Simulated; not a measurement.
**FeNi (P4/mmm): the volume at zero pressure**

Aim: the volume at which the pressure of FeNi (P4/mmm) vanishes.

Computed with an electronic-structure code (DFT r²SCAN, scalar-relativistic, plane waves, PAW, unless a step's input says otherwise).

### 1 Starting point

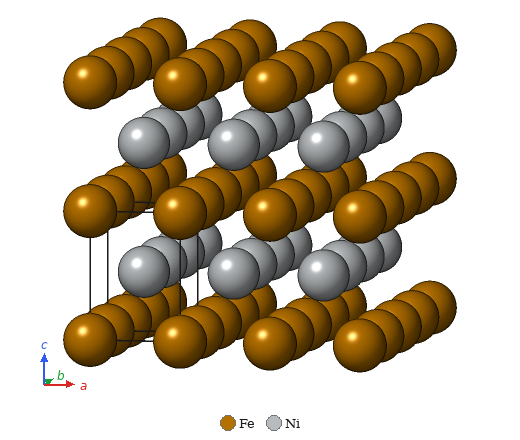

The starting structure, seen slightly off an axis (iron orange, nickel light grey). 3×4×2 cells are drawn. Atoms on the faces are drawn again on the opposite ones.

Structure file:

```cif
data_structure
_symmetry_space_group_name_H-M 'P 1'
_symmetry_Int_Tables_number 1
_cell_length_a 2.5330
_cell_length_b 2.5330
_cell_length_c 3.5820
_cell_angle_alpha 90.000
_cell_angle_beta 90.000
_cell_angle_gamma 90.000
_cell_volume 22.98
loop_
_atom_site_label
_atom_site_type_symbol
_atom_site_fract_x
_atom_site_fract_y
_atom_site_fract_z
_atom_site_occupancy
Fe1 Fe 0.00000 0.00000 0.00000 1
Ni1 Ni 0.50000 0.50000 0.50000 1
```

Starting moments: Fe 2.50; Ni 0.80 μB.

### 2 First run, at the start cell

input.yaml reads:

```yaml
crystal:
  lattice:
    - [2.533, 0.0, 0.0]
    - [0.0, 2.533, 0.0]
    - [0.0, 0.0, 3.582]
  atoms:
    - { symbol: Fe, position: [0.0, 0.0, 0.0], spin: 2.5 }
    - { symbol: Ni, position: [0.5, 0.5, 0.5], spin: 0.8 }
basis:
  ecutwfc: 420
  ecutrho_ratio: 4
kpoints:
  mp_grid: { grid: [8, 8, 6] }
hamiltonian:
  xc: pbe
scf:
  occupations: { method: gaussian, width: 0.05 }
output:
  forces: true
  stress: true
  eigenvalues: true
  populations: true
magnetization:
  spin_polarized: true
relax:
  f_tol: 0.03
  max_steps: 60
  cell: { stress_tol: 0.3 }
```

Run with:

```console
dft run input.yaml --threads 1 --pin off --max-ram 2560MiB --backend cpu --events-out ev --progress --plain --runs-dir out
```

Log:

```text
Warning: RAYON_NUM_THREADS=1 ignored (pool sized by the plan → 1); use --threads N
Engine: dft, x86_64-unknown-linux-gnu
Pseudopotentials: kind: paw
Pseudopotential: Fe, paw, valence charge 16, recommended cutoff 420 eV (normal), Fe.paw
Pseudopotential: Ni, paw, valence charge 18, recommended cutoff 420 eV (normal), Ni.paw
Functional definition: PBE
  parameter kappa = 0.804
  parameter beta = 0.06672455060314922
  exchange = pbe_x(kappa = kappa, mu = beta*pi^2/3)
  correlation = pbe_c(beta = beta)
Crystal: 2 atoms, lattice volume = 22.982 Å³
Basis set: ecut = 420 eV, 451 PW (Γ), exchange–correlation on 36×36×48 points (8 copies of the dense FFT grid, shifted against one another)
Bands: 23, of which v1, the nominal top of the filled ones, is band 17 counted from 1 (16 counted from 0)
Symmetry: 16 space group operations
Space group: P4/mmm (ITA 123), of the structure as read, at distance tolerance 2.8e-5 Å
Magnetic group: BNS 123.339 (UNI 999), of the structure as read, at distance tolerance 2.8e-5 Å
k-points: 60 of 384
Non-local potential: Fe, projectors of the file, l = 0: 3, l = 1: 2, l = 2: 3, l = 3: 1
Non-local potential: Ni, projectors of the file, l = 0: 3, l = 1: 2, l = 2: 3, l = 3: 1
PAW form: soft (Blöchl's): semilocal exchange-correlation on the pseudo side does not see the compensation charge
PAW one-centre angular grid: Fe, 590 points (default); XC on 64 Gauss nodes
PAW one-centre angular grid: Ni, 590 points (default); XC on 64 Gauss nodes
Initial density: superposition of atomic densities (chi_scale 0.1, normalization cell)
Starting moments: Σ|m| = 3.3 μB on 2 of 2 sites
Initial wavefunctions: pseudopotential atomic-orbital guess
Functional: x = pbe(κ = 0.804, μ = 0.2195149727645171), c = pbe(β = 0.06672455060314922)
SCF iter   1: F=—  HF=-10319.550042 eV  |F-HF|=—  |Δ(HF+E_count)|=         —  Δρ=8.01e-2 (↑2.89e-2 ↓8.01e-2)  dr2=1.64e0  dr2_m=1.77e-1  M=3.195 μB ∫|m|=3.317 μB  β_m=0.30  ethr=3.10e-3  ⟨swp⟩=5.2  Hψ=10243  notcnv=0
Mixer restart at iter 1: flushing history
preconditioner: auto → none  [metal: Δε(μ)=0.028 eV  Ē_g=8.685 eV  σ=0.050 eV  W_gap=0.31  n_scr=6 (ndim 8)  ℏωp=32.9 eV  f_vac=0.000  D(μ)=0.97/eV (n_scr^D=6)  sad-step TF]
SCF iter   2: F=—  HF=-10319.094502 eV  |F-HF|=—  |Δ(HF+E_count)|=   4.56e-1  Δρ=4.09e-2 (↑2.19e-2 ↓4.09e-2)  dr2=2.10e-1  dr2_m=1.56e-1  M=3.249 μB ∫|m|=3.397 μB  β_m=0.37  ethr=3.10e-3  ⟨swp⟩=2.5  Hψ=4874  notcnv=0  defer=167
SCF iter   3: F=—  HF=-10319.667445 eV  |F-HF|=—  |Δ(HF+E_count)|=         —  Δρ=4.36e-2 (↑4.36e-2 ↓2.38e-2)  dr2=1.35e-1  dr2_m=2.16e-1  M=3.363 μB ∫|m|=3.571 μB  β_m=0.37  ethr=6.18e-4  ⟨swp⟩=2.8  Hψ=4584  notcnv=0  defer=168
Mixer restart at iter 3: flushing history
SCF iter   4: F=—  HF=-10319.977384 eV  |F-HF|=—  |Δ(HF+E_count)|=   3.10e-1  Δρ=3.66e-2 (↑2.09e-2 ↓3.66e-2)  dr2=3.07e-1  dr2_m=9.20e-2  M=3.327 μB ∫|m|=3.549 μB  β_m=0.39  ethr=3.98e-4  ⟨swp⟩=3.0  Hψ=5986  notcnv=0  defer=172
SCF iter   5: F=—  HF=-10320.190699 eV  |F-HF|=—  |Δ(HF+E_count)|=   2.13e-1  Δρ=2.59e-2 (↑2.59e-2 ↓1.99e-2)  dr2=2.26e-1  dr2_m=5.03e-2  M=3.355 μB ∫|m|=3.597 μB  β_m=0.30  ethr=3.98e-4  ⟨swp⟩=3.0  Hψ=5620  notcnv=0  defer=172
SCF iter   6: F=—  HF=-10320.309603 eV  |F-HF|=—  |Δ(HF+E_count)|=   1.19e-1  Δρ=9.35e-3 (↑9.35e-3 ↓7.80e-3)  dr2=1.73e-2  dr2_m=9.97e-3  M=3.349 μB ∫|m|=3.610 μB  β_m=0.39  ethr=3.98e-4  ⟨swp⟩=2.8  Hψ=4767  notcnv=0  defer=172
SCF iter   7: F=—  HF=-10320.349470 eV  |F-HF|=—  |Δ(HF+E_count)|=   3.99e-2  Δρ=2.34e-3 (↑2.21e-3 ↓2.34e-3)  dr2=1.45e-3  dr2_m=5.08e-4  M=3.340 μB ∫|m|=3.619 μB  β_m=0.51  ethr=5.08e-5  ⟨swp⟩=2.4  Hψ=4846  notcnv=0  defer=172
SCF iter   8: F=—  HF=-10320.348147 eV  |F-HF|=—  |Δ(HF+E_count)|=   1.32e-3  Δρ=7.71e-4 (↑2.73e-4 ↓7.71e-4)  dr2=1.30e-4  dr2_m=3.55e-5  M=3.342 μB ∫|m|=3.619 μB  β_m=0.62  ethr=4.28e-6  ⟨swp⟩=2.0  Hψ=4919  notcnv=0  defer=172
SCF iter   9: F=—  HF=-10320.348174 eV  |F-HF|=—  |Δ(HF+E_count)|=   2.63e-5  Δρ=3.70e-4 (↑6.22e-5 ↓3.70e-4)  dr2=2.98e-5  dr2_m=7.43e-6  M=3.342 μB ∫|m|=3.620 μB  β_m=0.81  ethr=3.84e-7  ⟨swp⟩=1.6  Hψ=3225  notcnv=0  defer=172
SCF iter  10: F=—  HF=-10320.348179 eV  |F-HF|=—  |Δ(HF+E_count)|=   5.88e-6  Δρ=7.18e-5 (↑7.18e-5 ↓6.08e-5)  dr2=1.97e-6  dr2_m=2.71e-7  M=3.342 μB ∫|m|=3.620 μB  β_m=0.87  ethr=8.75e-8  ⟨swp⟩=2.0  Hψ=3682  notcnv=0  defer=172
SCF iter  11: F=—  HF=-10320.348180 eV  |F-HF|=—  |Δ(HF+E_count)|=   7.16e-7  Δρ=1.14e-5 (↑7.02e-6 ↓1.14e-5)  dr2=3.91e-8  dr2_m=8.40e-9  M=3.342 μB ∫|m|=3.620 μB  β_m=0.93  ethr=5.79e-9  ⟨swp⟩=2.0  Hψ=3604  notcnv=0  defer=172
SCF iter  12: F=-10320.348180 eV  HF=-10320.348180 eV  |F-HF|=3.16e-8  |Δ(HF+E_count)|=   1.12e-8  Δρ=1.01e-5 (↑3.10e-6 ↓1.01e-5)  dr2=3.43e-8  dr2_m=3.01e-9  M=3.342 μB ∫|m|=3.620 μB  ethr=1.15e-10  ⟨swp⟩=6.0  Hψ=10880  notcnv=0
SCF 1 converged in 12 iterations: F = -10320.348180 eV  dr2 = 3.43e-8
relax step   1: F+E_penalty+E_count = -10320.34818008 eV  Δ(F+E_penalty+E_count) = +0.000e0 eV  max|allowed force component| = 3.119e-28 eV/Å  Δτ_max = 0.0000 Å  P = -2.540 GPa  Ω = 22.982 Å³  (12 SCF iters, dr2 threshold 1.00e-7 eV, accepted)
Crystal: 2 atoms, lattice volume = 22.801 Å³
Initial density: handed on by an earlier stage of this run
Starting moments: Σ|m| = 3.3 μB on 2 of 2 sites; this step starts from the density that it was given
Initial wavefunctions: those handed on with the density
iter 1 solved again at ethr=2.84e-6 eV; its pass at ethr=3.10e-3 eV (dr2=9.66e-4 eV) is discarded
SCF iter   1: F=—  HF=-10320.350565 eV  |F-HF|=—  |Δ(HF+E_count)|=         —  Δρ=1.78e-3 (↑1.78e-3 ↓1.11e-3)  dr2=9.87e-4  dr2_m=1.08e-4  M=3.334 μB ∫|m|=3.608 μB  β_m=0.65  ethr=2.84e-6  ⟨swp⟩=2.0  Hψ=13369  notcnv=0
preconditioner: auto → none  [insulator: Δε(μ)=0.088 eV  Ē_g=9.232 eV  σ=0.050 eV  W_gap=0.68  n_scr=6 (ndim 8)  ℏωp=33.0 eV  f_vac=0.000  D(μ)=0.79/eV (n_scr^D=6)  ε∞_Penn≈13.8]
SCF iter   2: F=—  HF=-10320.350675 eV  |F-HF|=—  |Δ(HF+E_count)|=   1.10e-4  Δρ=1.98e-3 (↑1.98e-3 ↓1.69e-3)  dr2=1.59e-3  dr2_m=2.92e-5  M=3.337 μB ∫|m|=3.611 μB  β_m=0.26  ethr=2.84e-6  ⟨swp⟩=2.0  Hψ=5365  notcnv=0
SCF iter   3: F=—  HF=-10320.350183 eV  |F-HF|=—  |Δ(HF+E_count)|=   4.92e-4  Δρ=3.41e-4 (↑2.66e-4 ↓3.41e-4)  dr2=3.26e-5  dr2_m=1.89e-6  M=3.336 μB ∫|m|=3.610 μB  β_m=0.41  ethr=2.84e-6  ⟨swp⟩=2.1  Hψ=4087  notcnv=0
SCF iter   4: F=—  HF=-10320.350265 eV  |F-HF|=—  |Δ(HF+E_count)|=   8.16e-5  Δρ=1.70e-4 (↑1.70e-4 ↓1.51e-4)  dr2=5.65e-6  dr2_m=2.87e-6  M=3.335 μB ∫|m|=3.609 μB  β_m=0.43  ethr=9.60e-8  ⟨swp⟩=2.0  Hψ=4666  notcnv=0
SCF iter   5: F=—  HF=-10320.350320 eV  |F-HF|=—  |Δ(HF+E_count)|=   5.57e-5  Δρ=1.09e-4 (↑8.06e-5 ↓1.09e-4)  dr2=4.36e-6  dr2_m=6.54e-7  M=3.335 μB ∫|m|=3.610 μB  β_m=0.70  ethr=1.66e-8  ⟨swp⟩=2.0  Hψ=4569  notcnv=0
SCF iter   6: F=—  HF=-10320.350363 eV  |F-HF|=—  |Δ(HF+E_count)|=   4.26e-5  Δρ=4.68e-5 (↑4.68e-5 ↓3.07e-5)  dr2=9.19e-7  dr2_m=3.51e-8  M=3.335 μB ∫|m|=3.609 μB  β_m=0.75  ethr=1.28e-8  ⟨swp⟩=2.1  Hψ=4768  notcnv=0
SCF iter   7: F=—  HF=-10320.350364 eV  |F-HF|=—  |Δ(HF+E_count)|=   8.55e-7  Δρ=1.40e-5 (↑1.40e-5 ↓6.50e-6)  dr2=5.14e-8  dr2_m=6.95e-9  M=3.335 μB ∫|m|=3.609 μB  β_m=0.87  ethr=2.70e-9  ⟨swp⟩=2.0  Hψ=4010  notcnv=0
SCF iter   8: F=-10320.350364 eV  HF=-10320.350364 eV  |F-HF|=1.60e-7  |Δ(HF+E_count)|=   2.01e-8  Δρ=2.07e-5 (↑6.86e-6 ↓2.07e-5)  dr2=1.70e-7  dr2_m=1.28e-8  M=3.335 μB ∫|m|=3.609 μB  ethr=1.51e-10  ⟨swp⟩=2.0  Hψ=8977  notcnv=0
SCF 2 converged in 8 iterations: F = -10320.350364 eV  dr2 = 1.70e-7
relax step   2: F+E_penalty+E_count = -10320.35036381 eV  Δ(F+E_penalty+E_count) = -2.184e-3 eV  max|allowed force component| = 1.499e-29 eV/Å  Δτ_max = 0.0000 Å  P = -1.086 GPa  Ω = 22.801 Å³  energy of the carried Pulay correction = +8.595e-5 eV  (8 SCF iters, dr2 threshold 2.00e-7 eV, accepted)
Crystal: 2 atoms, lattice volume = 22.667 Å³
iter 1 solved again at ethr=1.62e-6 eV; its pass at ethr=3.10e-3 eV (dr2=5.51e-4 eV) is discarded
SCF iter   1: F=—  HF=-10320.351004 eV  |F-HF|=—  |Δ(HF+E_count)|=         —  Δρ=1.37e-3 (↑1.37e-3 ↓8.89e-4)  dr2=5.64e-4  dr2_m=7.63e-5  M=3.329 μB ∫|m|=3.600 μB  β_m=0.65  ethr=1.62e-6  ⟨swp⟩=2.0  Hψ=13376  notcnv=0
preconditioner: auto → none  [insulator: Δε(μ)=0.079 eV  Ē_g=9.279 eV  σ=0.050 eV  W_gap=0.64  n_scr=6 (ndim 8)  ℏωp=33.1 eV  f_vac=0.000  D(μ)=0.80/eV (n_scr^D=6)  ε∞_Penn≈13.7]
SCF iter   2: F=—  HF=-10320.351062 eV  |F-HF|=—  |Δ(HF+E_count)|=   5.84e-5  Δρ=1.51e-3 (↑1.51e-3 ↓1.26e-3)  dr2=9.04e-4  dr2_m=1.80e-5  M=3.332 μB ∫|m|=3.603 μB  β_m=0.26  ethr=1.62e-6  ⟨swp⟩=2.0  Hψ=5184  notcnv=0
SCF iter   3: F=—  HF=-10320.350783 eV  |F-HF|=—  |Δ(HF+E_count)|=   2.80e-4  Δρ=2.50e-4 (↑1.84e-4 ↓2.50e-4)  dr2=1.47e-5  dr2_m=2.17e-6  M=3.331 μB ∫|m|=3.602 μB  β_m=0.41  ethr=1.62e-6  ⟨swp⟩=2.2  Hψ=3930  notcnv=0
SCF iter   4: F=—  HF=-10320.350827 eV  |F-HF|=—  |Δ(HF+E_count)|=   4.46e-5  Δρ=1.74e-4 (↑1.74e-4 ↓1.14e-4)  dr2=5.42e-6  dr2_m=2.25e-6  M=3.330 μB ∫|m|=3.602 μB  β_m=0.40  ethr=4.33e-8  ⟨swp⟩=2.0  Hψ=4670  notcnv=0
SCF iter   5: F=—  HF=-10320.350859 eV  |F-HF|=—  |Δ(HF+E_count)|=   3.14e-5  Δρ=7.37e-5 (↑7.01e-5 ↓7.37e-5)  dr2=2.54e-6  dr2_m=2.97e-7  M=3.331 μB ∫|m|=3.602 μB  β_m=0.70  ethr=1.59e-8  ⟨swp⟩=2.0  Hψ=4542  notcnv=0
SCF iter   6: F=—  HF=-10320.350882 eV  |F-HF|=—  |Δ(HF+E_count)|=   2.29e-5  Δρ=2.14e-5 (↑1.44e-5 ↓2.14e-5)  dr2=2.03e-7  dr2_m=1.42e-8  M=3.330 μB ∫|m|=3.602 μB  β_m=0.74  ethr=7.47e-9  ⟨swp⟩=2.0  Hψ=4419  notcnv=0
SCF iter   7: F=—  HF=-10320.350883 eV  |F-HF|=—  |Δ(HF+E_count)|=   1.08e-6  Δρ=6.27e-6 (↑3.48e-6 ↓6.27e-6)  dr2=6.55e-9  dr2_m=3.53e-9  M=3.330 μB ∫|m|=3.602 μB  β_m=0.87  ethr=5.96e-10  ⟨swp⟩=2.0  Hψ=4686  notcnv=0
SCF iter   8: F=-10320.350883 eV  HF=-10320.350883 eV  |F-HF|=2.00e-8  |Δ(HF+E_count)|=   5.44e-8  Δρ=7.67e-6 (↑1.92e-6 ↓7.67e-6)  dr2=2.25e-8  dr2_m=2.16e-9  M=3.330 μB ∫|m|=3.601 μB  ethr=1.93e-11  ⟨swp⟩=2.0  Hψ=8885  notcnv=0
SCF 3 converged in 8 iterations: F = -10320.350883 eV  dr2 = 2.25e-8
relax step   3: F+E_penalty+E_count = -10320.35088267 eV  Δ(F+E_penalty+E_count) = -5.189e-4 eV  max|allowed force component| = 1.430e-30 eV/Å  Δτ_max = 0.0000 Å  P = +0.030 GPa  Ω = 22.667 Å³  energy of the carried Pulay correction = +1.498e-4 eV  (8 SCF iters, dr2 threshold 2.00e-7 eV, accepted)
Initial wavefunctions: pseudopotential atomic-orbital guess (no wavefunctions were taken with the density)
iter 1 solved again at ethr=1.37e-9 eV; its pass at ethr=3.10e-3 eV (dr2=4.65e-7 eV) is discarded
SCF iter   1: F=—  HF=-10320.350739 eV  |F-HF|=—  |Δ(HF+E_count)|=         —  Δρ=1.76e-5 (↑1.04e-5 ↓1.76e-5)  dr2=5.37e-8  dr2_m=8.73e-9  M=3.330 μB ∫|m|=3.602 μB  β_m=0.65  ethr=1.37e-9  ⟨swp⟩=4.2  Hψ=20573  notcnv=0
preconditioner: auto → none  [insulator: Δε(μ)=0.085 eV  Ē_g=9.285 eV  σ=0.050 eV  W_gap=0.66  n_scr=6 (ndim 8)  ℏωp=33.1 eV  f_vac=0.000  D(μ)=0.78/eV (n_scr^D=6)  ε∞_Penn≈13.7]
SCF iter   2: F=—  HF=-10320.350739 eV  |F-HF|=—  |Δ(HF+E_count)|=   4.86e-8  Δρ=9.77e-6 (↑9.77e-6 ↓4.83e-6)  dr2=1.96e-8  dr2_m=4.60e-9  M=3.330 μB ∫|m|=3.601 μB  β_m=0.55  ethr=1.58e-10  ⟨swp⟩=2.0  Hψ=4179  notcnv=0
SCF iter   3: F=—  HF=-10320.350739 eV  |F-HF|=—  |Δ(HF+E_count)|=   7.16e-9  Δρ=5.62e-6 (↑5.62e-6 ↓4.54e-6)  dr2=1.26e-8  dr2_m=2.81e-10  M=3.330 μB ∫|m|=3.601 μB  β_m=0.48  ethr=5.76e-11  ⟨swp⟩=2.0  Hψ=4464  notcnv=0
SCF iter   4: F=—  HF=-10320.350739 eV  |F-HF|=—  |Δ(HF+E_count)|=   1.50e-9  Δρ=2.74e-6 (↑1.13e-6 ↓2.74e-6)  dr2=2.12e-9  dr2_m=2.44e-10  M=3.330 μB ∫|m|=3.601 μB  β_m=0.57  ethr=3.69e-11  ⟨swp⟩=2.2  Hψ=4119  notcnv=0
SCF iter   5: F=—  HF=-10320.350739 eV  |F-HF|=—  |Δ(HF+E_count)|=   2.55e-9  Δρ=1.42e-6 (↑1.42e-6 ↓7.62e-7)  dr2=1.99e-10  dr2_m=1.62e-10  M=3.330 μB ∫|m|=3.601 μB  β_m=0.60  ethr=6.23e-12  ⟨swp⟩=2.1  Hψ=3840  notcnv=0
SCF iter   6: F=—  HF=-10320.350739 eV  |F-HF|=—  |Δ(HF+E_count)|=   2.05e-9  Δρ=1.15e-6 (↑3.56e-7 ↓1.15e-6)  dr2=1.93e-10  dr2_m=8.67e-11  M=3.330 μB ∫|m|=3.601 μB  β_m=0.76  ethr=1.00e-12  ⟨swp⟩=2.2  Hψ=3953  notcnv=0
SCF iter   7: F=—  HF=-10320.350739 eV  |F-HF|=—  |Δ(HF+E_count)|=  8.24e-10  Δρ=4.24e-7 (↑1.89e-7 ↓4.24e-7)  dr2=3.12e-11  dr2_m=1.15e-11  M=3.330 μB ∫|m|=3.601 μB  β_m=0.85  ethr=1.00e-12  ⟨swp⟩=2.0  Hψ=4055  notcnv=0
SCF iter   8: F=-10320.350739 eV  HF=-10320.350739 eV  |F-HF|=5.31e-10  |Δ(HF+E_count)|=  1.16e-10  Δρ=1.26e-6 (↑3.55e-7 ↓1.26e-6)  dr2=5.65e-10  dr2_m=4.50e-11  M=3.330 μB ∫|m|=3.601 μB  ethr=1.00e-12  ⟨swp⟩=2.1  Hψ=8194  notcnv=0
SCF 4 converged in 8 iterations: F = -10320.350739 eV  dr2 = 5.65e-10
relax step   4: F+E_penalty+E_count = -10320.35073876 eV  Δ(F+E_penalty+E_count) = +1.439e-4 eV  max|allowed force component| = 4.881e-30 eV/Å  Δτ_max = 0.0000 Å  P = +0.034 GPa  Ω = 22.667 Å³  stress off target by 4.06e-2 GPa  SCF on the basis re-selected at this cell (its energy is not comparable with the rows above)  (8 SCF iters)
basis re-selected at this cell: Δ(F+E_penalty+E_count) = +1.439e-4 eV, ΔP = +0.004 GPa vs the last step (what re-selecting the basis moved, of the pressure what is left beyond the Pulay correction that the steps carried, after the strain that the cell walked since its last selection, with what the two solves' SCF thresholds leave and, on support functions, any second-order correction that the steps lacked; it is no measure of the basis error at this ecutwfc). This SCF's stress stands 4.06e-2 GPa from its target on what of the cell is left free (relax.cell.stress_tol is 3.00e-1 GPa) and its largest allowed force component is 4.88e-30 eV/Å (relax.f_tol is 3.00e-2 eV/Å): within both
SCF converged after 8 iterations
Magnetization: 3.3303 μB (18.6652 up, 15.3348 down)
Absolute magnetization: 3.6022 μB (∫|ρ↑−ρ↓|, with the PAW one-centre terms)
Spin contamination: 0.0764 ħ² per cell (⟨S²⟩ above its minimum at these occupations)
Per-site moments (μB) at R_I (Å): [(2.6979220874972256, 1.0392619408085833), (0.7101374631545344, 1.0392619408085833)]
Free energy (F): -10320.350739 eV
Harris-Foulkes:  -10320.350739 eV  (|F-HF|=5.31e-10)
Internal energy: -10320.349763 eV  (E = F + TS)
E sigma→0 (E₀):  -10320.350251 eV
Entropy (-TS):   -0.000976 eV (-0.488 meV/atom)
Fermi energy:    18.015287 eV
--- Per-component energies (eV) ---
  E_band       = -508.854963
  E_kinetic    = 630.840457
  E_local      = -5584.795906  (includes V_loc(G=0)·N_el)
  E_nonlocal   = 854.672866
  E_hartree    = 2337.453986
  E_xc         = -202.367897
  E_vxc        = -260.711868  (∫ρ·V_xc dr)
  E_paw        = -2996.067247  (= ΣΔE_a)
  E_vpaw       = -823.768993  (= ΣTr[D̂ρ^β])
  E_aug_tail   = 0.001125  (compensation charges beyond the density's cutoff)
  E_ewald      = -5360.087148
  E_smearing   = -0.000976  (= −TS)
  E_closure    = -0.000000  (closes the sum)
  Σ components = -10320.350739   (vs F -10320.350739, Δ=0.00e0)
--- Forces (eV/Å), atoms counted from 1 ---
  atom   1  Fe    -0.00000000     0.00000000     0.00000000
  atom   2  Ni     0.00000000    -0.00000000     0.00000000
  max |Σ_I F_I| component: 9.17e-30 eV/Å
--- Stress (GPa, compression-positive) ---
        0.031195       0.000000       0.000000
        0.000000       0.031195      -0.000000
        0.000000      -0.000000       0.040630
  P = ⅓ Tr σ = 0.0343 GPa (0.343 kbar)
--- Band table (eV; the first three rows and the last of 120) ---
  k-point 0 ↑: bands = ["-85.6405", "-70.3957", "-46.0469", "-45.9487", "-45.9487", "-36.5525", "-36.2544", "-36.2544", "9.2079", "13.0092", "13.6761", "15.5277", "15.5277", "15.5416", "16.5110", "16.6502", "17.4170", "17.6347", "17.6347", "20.3813", "27.2161", "32.4709", "32.4709"]
  k-point 1 ↑: bands = ["-85.6404", "-70.3957", "-46.0469", "-45.9487", "-45.9487", "-36.5541", "-36.2545", "-36.2545", "9.5628", "13.0547", "13.7890", "15.4066", "15.6350", "15.6350", "16.3880", "16.6979", "17.3660", "17.4460", "17.4460", "18.8838", "29.2779", "33.0237", "33.0237"]
  k-point 2 ↑: bands = ["-85.6404", "-70.3957", "-46.0468", "-45.9486", "-45.9486", "-36.5573", "-36.2546", "-36.2546", "10.5719", "12.9377", "14.1020", "15.0496", "15.9459", "15.9459", "16.0889", "16.7550", "16.8266", "16.9787", "16.9787", "17.2308", "33.2227", "34.5646", "34.5646"]
  k-point 59 ↓: bands = ["-84.6645", "-67.2119", "-45.1181", "-45.1181", "-45.0855", "-33.4438", "-33.4438", "-33.3677", "14.7864", "15.6356", "15.6356", "15.6446", "16.5850", "16.5850", "17.3666", "18.5265", "19.3451", "20.5412", "26.3050", "26.3050", "26.4159", "26.4159", "28.1709"]
--- Relaxed structure (3 steps of the walk, 3 accepted, 1 SCFs on fresh bases) ---
  F+E_penalty+E_count = -10320.35073876 eV   max|allowed force component| = 4.881e-30 eV/Å   (the final SCF, on the basis selected at the relaxed cell)
  cell:  # Å, volume = 22.6670 Å³
    - [2.519422886808687, -4.718562539774798e-34, -1.3807157431727392e-33]
    - [-4.28960230888618e-34, 2.519422886808687, 5.576483001552034e-34]
    - [-1.922185951319621e-33, 7.885891082336908e-34, 3.5710095967420163]
  atoms:
    - { symbol: Fe, position: [7.024936156734093e-34, -5.940121472769554e-37, 1.1157679488542093e-37] }
    - { symbol: Ni, position: [0.5, 0.5, 0.49999999999999994] }
--- Löwdin populations: 2 sites ---
  site symbol       q [e]    m [muB]
     0     Fe     15.7661     2.7487
     1     Ni     17.7766     0.6929
  spilling = 0.013448 (of n_electrons = 34.000000)
```

It took 16 s on 1 thread of AMD EPYC 7B13 (Zen 3), shared host; peak memory 0.42 GiB.

Step by step:

| step | energy from step 1 (meV/atom) | largest force component (eV/Å) | pressure (GPa) | volume (Å³/atom) |
| --- | --- | --- | --- | --- |
| 1 | 0.0 | 0.000 | -2.54 | 11.491 |
| 2 | -1.1 | 0.000 | -1.09 | 11.400 |
| 3 | -1.4 | 0.000 | 0.03 | 11.333 |
| 4 | -1.3 | 0.000 | 0.03 | 11.333 |

Step 1 is the start. Step 4 repeats the geometry before it on a plane-wave basis chosen anew for the final cell, which shifts the energy by +0.1 meV/atom. The run keeps the 16 symmetry operations that it found, so it can't reach a distortion that breaks them.

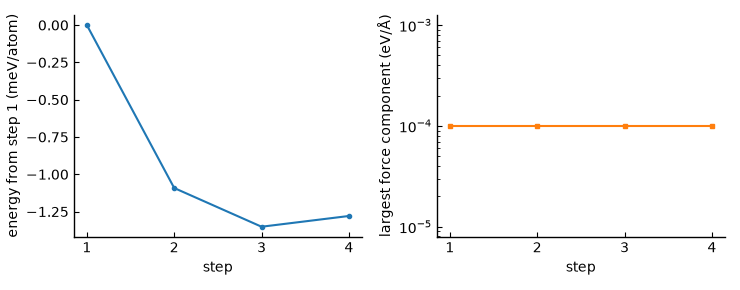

Energy and largest force along the relaxation.

Read off: volume 11.333 Å³/atom, pressure 0.03 GPa, metallic, moments in the atoms' spheres Fe 2.70; Ni 0.71 μB.

(Part 1 of 4 ends here.)
